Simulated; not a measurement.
# Formation energy and levels of the vacancy V_C (site 1) in SiC (P6_3mc), part 2 of 3

Wanted: the transition levels of a vacancy in SiC (P6_3mc), from a cell of 108 host atoms with 1 C taken out.

Place-levels on r2SCAN runs: charge-transition levels and formation energies with image-charge correction and potential alignment at the atomic sites; PAW set soft_1.

So far: The structure; The runs of each charge state.

## Step 3: place-levels, r2SCAN

A charged cell interacts with its images and the background, and its potential has another zero than the host's. place-levels removes the first by a point-charge model, screened by the static dielectric constant since the ions have relaxed around the charge, and the second by comparing potentials at atoms far from the defect.

The host is a run of the defect-free crystal in the same cutoffs, grids and k-points, so that basis and sampling errors cancel in part in the differences. The host is run in a cell of 12 atoms on a matching mesh. Its band edges are searched through the zone by a band path, so the gap is smaller than, or equal to, that on the mesh. Chemical potentials are energies per atom of C (diamond), run with the same functional and cutoff. Carbon is taken as diamond, which semilocal functionals can put about 0.1 eV an atom over graphite.

Input file levels.point.yaml:

```yaml
host:
  run: host.point.run
states: [qm2.point.run, qm2_M2.point.run, qm1_M1.point.run, q0.point.run, q0_M2.point.run, qp1_M1.point.run, qp2.point.run, qp2_M2.point.run]
geometry_from:
  qm2.point.run: qm2.relax.run
  qm2_M2.point.run: qm2_M2.relax.run
  qm1_M1.point.run: qm1_M1.relax.run
  q0.point.run: q0.relax.run
  q0_M2.point.run: q0_M2.relax.run
  qp1_M1.point.run: qp1_M1.relax.run
  qp2.point.run: qp2.relax.run
  qp2_M2.point.run: qp2_M2.relax.run
  host.point.run: host.relax.run
chemical_potentials:
  C:
    energy: -251.553391
    dataset: "<sha256 of the dataset>"
epsilon: [7.09, 7.09, 7.35]
static_epsilon: [10.43, 10.43, 10.95]
vertical:
  - { from: qm2.point.run, to: qm2.point_neutral.run }
  - { from: qm2_M2.point.run, to: qm2_M2.point_neutral.run }
  - { from: qm1_M1.point.run, to: qm1_M1.point_neutral.run }
  - { from: qp1_M1.point.run, to: qp1_M1.point_neutral.run }
  - { from: qp2.point.run, to: qp2.point_neutral.run }
  - { from: qp2_M2.point.run, to: qp2_M2.point_neutral.run }
```

Command:

```bash
> dft place-levels levels.point.yaml -- --threads 4 --pin off --max-ram 15073MiB
```

Log:

```text
[... repeated set-up lines and file paths are left out, and long positions are rounded to six places ...]
(+2/+1) 1.241 eV above the valence edge, 1.127 eV under the conduction edge
(+1/0) 1.407 eV above the valence edge, 0.961 eV under the conduction edge
(0/-1) 2.399 eV above the valence edge, in the conduction band; not on the lower envelope
(-1/-2) 2.334 eV above the valence edge, 0.034 eV under the conduction edge; not on the lower envelope
(0/-2) 2.366 eV above the valence edge, 0.002 eV under the conduction edge: charges between them are lowest nowhere
formation energy of charge +2: +2.414 eV with the Fermi level at the valence edge
formation energy of charge +1: +3.655 eV with the Fermi level at the valence edge
formation energy of charge 0: +5.062 eV with the Fermi level at the valence edge
formation energy of charge -1: +7.460 eV with the Fermi level at the valence edge
formation energy of charge -2: +9.794 eV with the Fermi level at the valence edge
vertical -2 to 0: no energy, since no alignment is typed
  the change from vertical[0].from (qm2.point.run) to vertical[0].to (qm2.point_neutral.run): by its potential at epsilon [7.09, 7.09, 7.35] it stands at 0.573 0.426 0.525, with an rms radius of about 2.6 Å (1.5 1.5 1.5 Å across the planes of the cell's [...]
vertical -2 to 0: no energy, since no alignment is typed
  the change from vertical[1].from (qm2_M2.point.run) to vertical[1].to (qm2_M2.point_neutral.run): by its potential at epsilon [7.09, 7.09, 7.35] it stands at 0.549 0.451 0.538, with an rms radius of about 2.4 Å (1.4 1.3 1.5 Å across the planes of the cell's [...]
vertical -1 to 0: no energy, since no alignment is typed
  the change from vertical[2].from (qm1_M1.point.run) to vertical[2].to (qm1_M1.point_neutral.run): by its potential at epsilon [7.09, 7.09, 7.35] it stands at 0.574 0.472 0.537, with an rms radius of about 2.6 Å (1.1 1.7 1.6 Å across the planes of the cell's [...]
vertical +1 to 0: no energy, since no alignment is typed
  the change from vertical[3].from (qp1_M1.point.run) to vertical[3].to (qp1_M1.point_neutral.run): by its potential at epsilon [7.09, 7.09, 7.35] it stands at 0.546 0.453 0.547, with an rms radius of about 2.8 Å (1.4 1.5 1.9 Å across the planes of the cell's [...]
vertical +2 to 0: no energy, since no alignment is typed
  the change from vertical[4].from (qp2.point.run) to vertical[4].to (qp2.point_neutral.run): by its potential at epsilon [7.09, 7.09, 7.35] it stands at 0.542 0.459 0.537, with an rms radius of about 3.2 Å (1.7 1.7 2.2 Å across the planes of the cell's [...]
vertical +2 to 0: no energy, since no alignment is typed
  the change from vertical[5].from (qp2_M2.point.run) to vertical[5].to (qp2_M2.point_neutral.run): by its potential at epsilon [7.09, 7.09, 7.35] it stands at 0.545 0.447 0.547, with an rms radius of about 5.2 Å (2.1 2.2 4.2 Å across the planes of the cell's [...]
  edges by r2scan, gap 2.368 eV; the host is sampled to repeats of 18.47 Å
  the defect's cells are sampled to repeats of 18.47 Å, like sampling
  charge +2: -47896.8339 eV with its correction of +0.425 eV, at epsilon [10.43, 10.43, 10.95], aligned at sites: -0.1206 eV, mean over 69 atomic sites at or beyond 4.62 Å from the host's site at [0.5553, 0.4447, 0.5416] by the defect at [0.5556, 0.4444, [...]
  charge +1: -47886.1587 eV with its correction of +0.067 eV, at epsilon [10.43, 10.43, 10.95], aligned at sites: -0.0994 eV, mean over 69 atomic sites at or beyond 4.62 Å from the host's site at [0.5553, 0.4447, 0.5416] by the defect at [0.5556, 0.4444, [...]
  charge 0: +0.000 eV for its dipole among its images, +0.030 omitted
  charge -1: -47863.4848 eV with its correction of +0.242 eV, at epsilon [10.43, 10.43, 10.95], aligned at sites: -0.0754 eV, mean over 69 atomic sites at or beyond 4.62 Å from the host's site at [0.5553, 0.4447, 0.5416] by the defect at [0.5556, 0.4444, [...]
  charge -2: -47851.7165 eV with its correction of +0.783 eV, at epsilon [10.43, 10.43, 10.95], aligned at sites: -0.0586 eV, mean over 69 atomic sites at or beyond 4.62 Å from the host's site at [0.5553, 0.4447, 0.5416] by the defect at [0.5556, 0.4444, [...]
  charge +2: states[7] (qp2_M2.point.run) stands 1.641 eV higher, with a moment of 2.00 μB against 0.00
  states[7] (qp2_M2.point.run): levels filled in part (TS 0.007 eV): its energy is of no whole electron's
  charge 0: states[4] (q0_M2.point.run) stands 0.203 eV higher, with a moment of 2.00 μB against 0.00
  charge -2: states[1] (qm2_M2.point.run) stands 0.239 eV higher, with a moment of 2.00 μB against 0.00
  of states[6] (qp2.point.run): it parts from the run at its places by a charge that spreads by about 1.7 Å along one vector (1.4 Å or more is wide), by its potential at epsilon [7.09, 7.09, 7.35], taken for that of held ions (one typed too small widens it), [...]
  of states[5] (qp1_M1.point.run): it parts from the run at its places by a charge that spreads by about 1.5 Å along one vector (1.4 Å or more is wide), by its potential at epsilon [7.09, 7.09, 7.35], taken for that of held ions (one typed too small widens [...]
  of states[2] (qm1_M1.point.run): it parts from the run at its places by a charge that spreads by about 1.7 Å along one vector (1.4 Å or more is wide), by its potential at epsilon [7.09, 7.09, 7.35], taken for that of held ions (one typed too small widens [...]
  of states[0] (qm2.point.run): it parts from the run at its places by a charge that spreads by about 1.5 Å along one vector (1.4 Å or more is wide), by its potential at epsilon [7.09, 7.09, 7.35], taken for that of held ions (one typed too small widens it), [...]
  of states[7] (qp2_M2.point.run): it parts from the run at its places by a charge that spreads by about 4.2 Å along one vector (2.6 Å or more is wide), by its potential at epsilon [7.09, 7.09, 7.35], taken for that of held ions (one typed too small widens [...]
  of states[4] (q0_M2.point.run): stability_check_not_made
  of states[1] (qm2_M2.point.run): it parts from the run at its places by a charge that spreads by about 1.4 Å along one vector (1.4 Å or more is wide), by its potential at epsilon [7.09, 7.09, 7.35], taken for that of held ions (one typed too small widens [...]
  of vertical[0].from (qm2.point.run): its sublattices stand up to 0.0329 Å off the host's, which by the two runs' forces adds about +0.02 eV to its energy against the host's, and moves the band edges: relax the crystal first, and build the cells on it; [...]
  of vertical[1].from (qm2_M2.point.run): stability_check_not_made; [...]
  of vertical[2].from (qm1_M1.point.run): its sublattices stand up to 0.0223 Å off the host's, which by the two runs' forces adds about +0.02 eV to its energy against the host's, and moves the band edges: relax the crystal first, and build the cells on it; [...]
  of vertical[3].from (qp1_M1.point.run): stability_check_not_made; [...]
  vertical[3].to (qp1_M1.point_neutral.run): levels filled in part (TS 0.001 eV): its energy is of no whole electron's
  of vertical[4].from (qp2.point.run): it parts from the run at its places by a charge that spreads by about 1.7 Å along one vector (1.4 Å or more is wide), by its potential at epsilon [7.09, 7.09, 7.35], taken for that of held ions (one typed too small [...]
  vertical[4].to (qp2.point_neutral.run): levels filled in part (TS 0.005 eV): its energy is of no whole electron's
  vertical[5].from (qp2_M2.point.run): levels filled in part (TS 0.007 eV): its energy is of no whole electron's
  of vertical[5].from (qp2_M2.point.run): its moments are held at its close (magnetization.spin_locking), by a field of 0.964 eV a Bohr magneton, and its energy and levels are of the state that this holds: a run that lets them go can end lower; [...]
```

It took 1 s on 4 threads of Arm Neoverse V2, shared host.

Under r2SCAN the gap is 2.37 eV, (+2/+1) 1.24, (+1/0) 1.41, (0/−1) 2.40 (outside the gap), (−1/−2) 2.33 eV; the steps are inverted, so the lowest state changes at (0/−2) 2.37 eV.

Levels between the charges placed, in eV above the valence top:

```csv
,gap (eV),(+2/+1),(+1/0),(0/−1),(−1/−2)
r2SCAN,2.37,1.24,1.41,2.40,2.33
```

Corrections by state:

```csv
charge,moment (μB),image terms and alignment (eV),band filling (eV),ε used,"over the lowest of its charge, as the program ranks them, band filling apart (eV)"
+2,0.0,0.425,-,"principal values (10.43, 10.43, 10.95)",0.000
+1,1.0,0.067,-,"principal values (10.43, 10.43, 10.95)",0.000
0,0.0,0.000,-,-,0.000
−1,1.0,0.242,-,"principal values (10.43, 10.43, 10.95)",0.000
−2,0.0,0.783,-,"principal values (10.43, 10.43, 10.95)",0.000
+2,2.0,0.207,-,"principal values (10.43, 10.43, 10.95)",1.641
0,2.0,0.000,-,-,0.203
−2,2.0,0.761,-,"principal values (10.43, 10.43, 10.95)",0.239
```

The charged structures listed were also run neutral, and place-levels reads from each pair, by the potential or the spins, how wide the charge is by which they differ; that can be the carrier of either run.

```csv
charge,rms radius (Å),spread where it is widest against the cell (Å),wide from (Å),reading
+2,3.2,1.67,1.39,wide
+1,2.8,1.49,1.39,wide
−1,2.6,1.69,1.39,wide
−2,2.6,1.51,1.39,wide
```

The neutral runs of these pairs need not share the spin of the lowest neutral state, and very wide values only mean spread over the cell.

From the program's caveats on the states, each cut to its opening words:

- charge +2, −1 (1 μB): it parts from the run at its places by a charge that spreads by about 1.7 Å along one vector (1.4 Å or more is wide), by its potential at epsilon [7.09, 7.09, [...]
- charge +1 (1 μB), −2: it parts from the run at its places by a charge that spreads by about 1.5 Å along one vector (1.4 Å or more is wide), by its potential at epsilon [7.09, 7.09, [...]
- charge +1 (1 μB): the host's ions (past the first shell or, of a walk that freed a part, those that it held) aren't shown at rest: they stand up to 0.047 Å off their sites, 0.53 [...]
- charge +1 (1 μB), −1 (1 μB), +2 (2 μB), 0 (2 μB), −2 (2 μB): flagged: stability check not made
- charge −1 (1 μB): its sublattices stand up to 0.0223 Å off the host's, which by the two runs' forces adds about +0.02 eV to its energy against the host's, and moves the band [...]
- charge −2: its sublattices stand up to 0.0329 Å off the host's, which by the two runs' forces adds about +0.02 eV to its energy against the host's, and moves the band [...]
- charge +2 (2 μB): it parts from the run at its places by a charge that spreads by about 4.2 Å along one vector (2.6 Å or more is wide), by its potential at epsilon [7.09, 7.09, [...]
- charge +2 (2 μB): its alignment with the host at atomic sites is doubtful: the mean over the far sites moves by +0.1299 eV from their farther parts to their nearer, more than [...]
- charge +2 (2 μB): the host's ions (past the first shell or, of a walk that freed a part, those that it held) aren't shown at rest: they stand up to 0.060 Å off their sites, 0.24 [...]
- charge +2 (2 μB): its moments are held at its close (magnetization.spin_locking), by a field of 0.964 eV a Bohr magneton, and its energy and levels are of the state that this [...]
- charge −2 (2 μB): it parts from the run at its places by a charge that spreads by about 1.4 Å along one vector (1.4 Å or more is wide), by its potential at epsilon [7.09, 7.09, [...]

The host's formation energy from the elements is -0.356 eV per atom; it sets how far the chemical potentials can move.

Limit set by the element alone; other compounds of these elements are not counted. Chemical potentials from the elements' reference states: C 0.00 eV, Si -0.71 eV. Formation energies (C-rich), with the Fermi level at the valence top and at the conduction bottom (gap 2.37 eV):

```csv
charge,at valence top (eV),at conduction bottom (eV),correction included (eV)
+2,2.41,7.15,0.42
+1,3.65,6.02,0.07
0,5.06,5.06,0.00
−1,7.46,5.09,0.24
−2,9.79,5.06,0.78
```

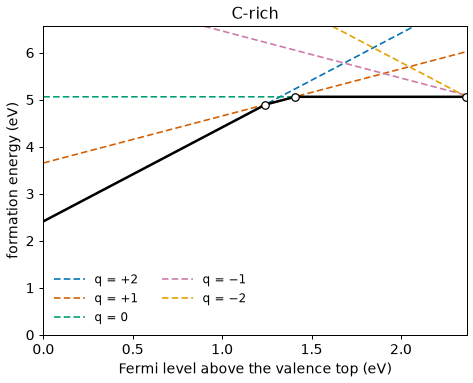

Formation energy against Fermi level; the thick line follows the lowest charge state and circles mark the transition levels.

Limit set by the element alone; other compounds of these elements are not counted. Chemical potentials from the elements' reference states: Si 0.00 eV, C -0.71 eV. Formation energy by charge state (Si-rich; gap 2.37 eV):

```csv
charge,at valence top (eV),at conduction bottom (eV),correction included (eV)
+2,1.70,6.44,0.42
+1,2.94,5.31,0.07
0,4.35,4.35,0.00
−1,6.75,4.38,0.24
−2,9.08,4.34,0.78
```

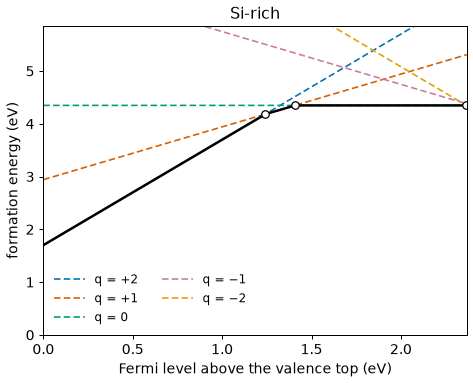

Formation energy against Fermi level; the thick line follows the lowest charge state and circles mark the transition levels.

The charge transition levels (eV, zero at the valence-band top of the host):

```csv
,conduction bottom,valence top
V_C1,2.37,0.00
```

```csv
,level,energy (eV)
V_C1,(+2/+1),1.24
V_C1,(+1/0),1.41
V_C1,(0/−2),2.37
```

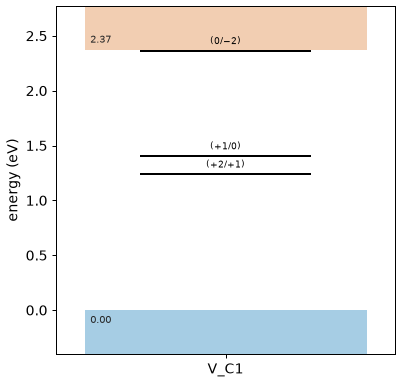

Charge transition levels. Shaded: valence and conduction bands.

(Part 2 of 3 ends here.)

[Logs are printed without paths, hosts, clocks, repeated set-up lines and the standing remarks that a program may print on its own settings, such as how far it seeks lower states.]

[Hosts, paths, dates, database ids (printed as entryN), source tags and the programs' standing remarks are cut or masked in the printed files.]

[Where a table of states has a column of steps, it counts the stored structures, which are thinned; the runs took as many ionic steps or more.]

[A defect's name tells the site on which it was built; relaxed atoms can leave that site.]

[For some hosts the program warned that the k-mesh of the response run may be too coarse for force constants and the static dielectric constant; such warnings are not shown here.]
